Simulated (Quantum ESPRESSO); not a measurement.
# Atomic motion in the optical modes of LiAg

LiAg, cubic, space group Pm3̄m (No. 221), with a = 3.043 Å. Drawn is one of the zone-centre modes. The arrows give direction and relative size of each atom's displacement. Modes computed with LDA in Quantum ESPRESSO by linear response (a plane-wave cutoff of 1170 eV and 12 × 12 × 12 k-points), at the computed lattice constants.

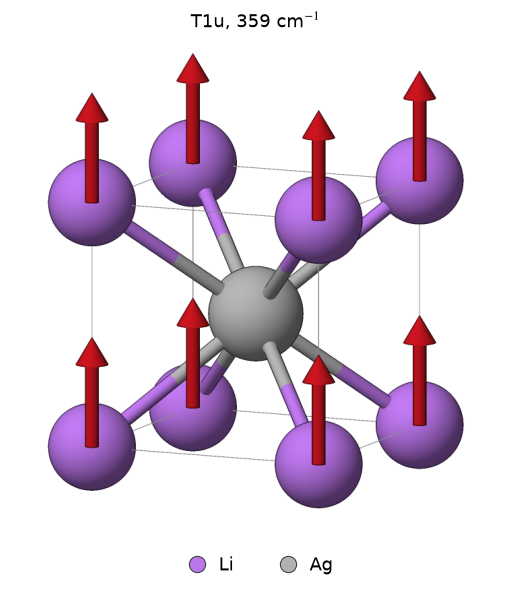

The T1u mode at 359 cm⁻¹ is threefold, so the motion can also point elsewhere; in it the Li and Ag atoms move against each other, Li 15.5 times as far as Ag, the inverse of their mass ratio.

Wall times in the study that this comes from, which may hold more runs than are used here (LDA, LiAg, 2 atoms, k-mesh 12×12×12, cutoff 86 Ry):

| program | run | hardware | wall time |
| --- | --- | --- | --- |
| Quantum ESPRESSO's pw.x | SCF | 4 MPI ranks of Arm Neoverse N1, overloaded host | 64 s |
| Quantum ESPRESSO's ph.x | phonons by linear response | 4 MPI ranks of Arm Neoverse N1, shared host | 9.5 min |

Each time is that of one step. Some steps read the files of earlier runs, which need not all be listed here.

[This study's Quantum ESPRESSO runs used version 7.5.]
